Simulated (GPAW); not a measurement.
# Refractive index and extinction of MgS

Niningerite (MgS), cubic, space group Fm3̄m (No. 225), with a = 5.203 Å. The response was computed with LDA in GPAW, in the random-phase approximation with local fields, on a mesh of 16 × 16 × 16 k-points, with Lorentzian lines of 0.20 eV full width, widened afterwards by a Gaussian of 0.39 eV to dampen the ripples of the k-mesh. The curves follow from the dielectric function.

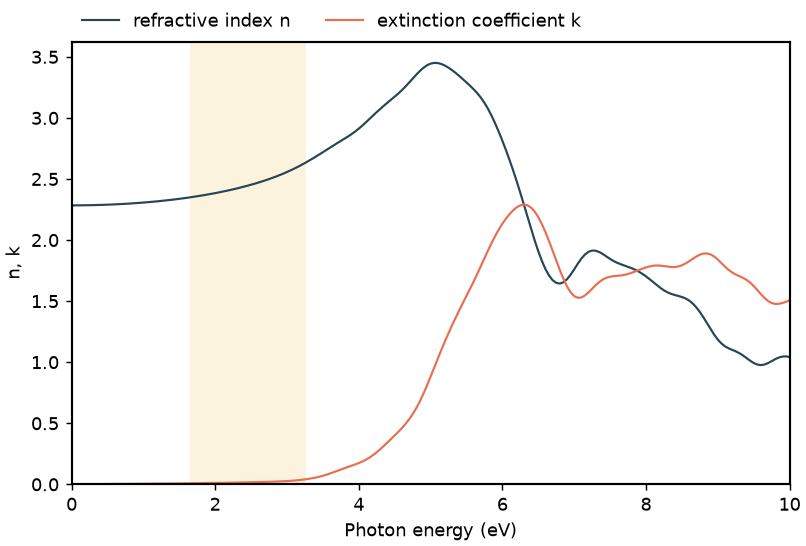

Far below the gap n is 2.28, and at 3 eV it has grown to 2.56. The smallest vertical gap on the mesh is 3.49 eV. n is largest at 5.1 eV, with 3.45. k, which sets how fast the wave dies away, is largest at 6.3 eV (2.29). Visible light is shaded.

Weak waves in the curves can still stem from the k-mesh. Excitons, which would raise the index near the gap, are left out. The smallest gap of all, 2.57 eV on the mesh, is indirect; the weak absorption that sets in there needs phonons and is missing here. LDA as a rule gives too small a gap, and with it too large a refractive index.

Wall times in the study that this comes from, which may hold more runs than are used here (GPAW, LDA, MgS, 2 atoms, cutoff 450 eV), all on 1 thread of Arm Neoverse V2, shared host:

| run | k-mesh | local-field cutoff | wall time |
| --- | --- | --- | --- |
| SCF | 7×7×7 | – | 3.4 s |
| states at fixed density | 16×16×16 | – | 47 s |
| dielectric function | 16×16×16 | 120 eV | 14 s |

Each time is that of one step. Some steps read the files of earlier runs, which need not all be listed here.
